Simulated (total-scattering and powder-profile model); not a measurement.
# Pair distribution function of Li₂FeSiO₄

Li₂FeSiO₄ in the orthorhombic space group Pmn2₁, with a = 6.278 Å, b = 5.351 Å and c = 4.972 Å. The reduced pair distribution function G(r) below was computed from this structure for X-rays, with data up to Q = 27 Å⁻¹.

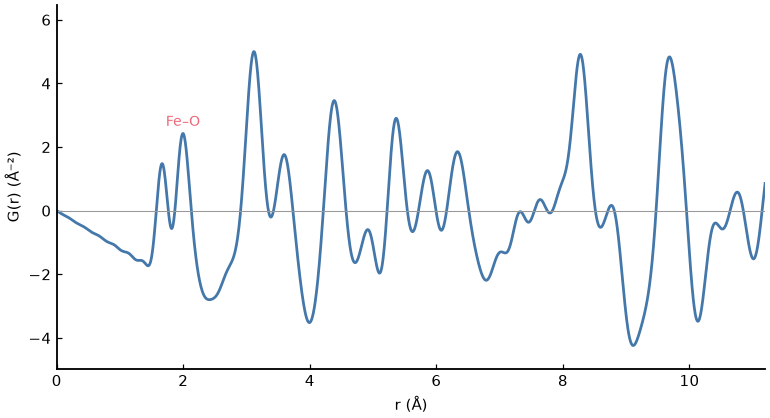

The first peak, at 1.67 Å, comes from Si–O pairs: in the structure Si has four O neighbours at 1.63 to 1.68 Å. Li–O pairs at 1.94 to 1.98 Å and Fe–O pairs at 1.99 to 2.12 Å lie under the same peak or beside it. Next come O–O pairs at 2.65 to 2.74 Å. Below the first distance there are no pairs, so G(r) falls along −4πρ₀r, here with ρ₀ = 0.096 atoms/Å³; the ripples on that line and between the peaks come from the cut at Q = 27 Å⁻¹. With X-rays a pair counts by the product of its electrons: Fe–Fe weighs 75 times as much as Li–Li.

| pair | distance (Å) | neighbours per first atom |
| --- | --- | --- |
| Si–O | 1.63 to 1.68 | 4 |
| Li–O | 1.94 to 1.98 | 4 |
| Fe–O | 1.99 to 2.12 | 4 |
| O–O | 2.65 to 2.74 | 3 |
| Fe–O | 2.88 | 1 |
| Li–Fe | 3.01 to 3.13 | 4 |
| Fe–Si | 3.04 to 3.14 | 4 |
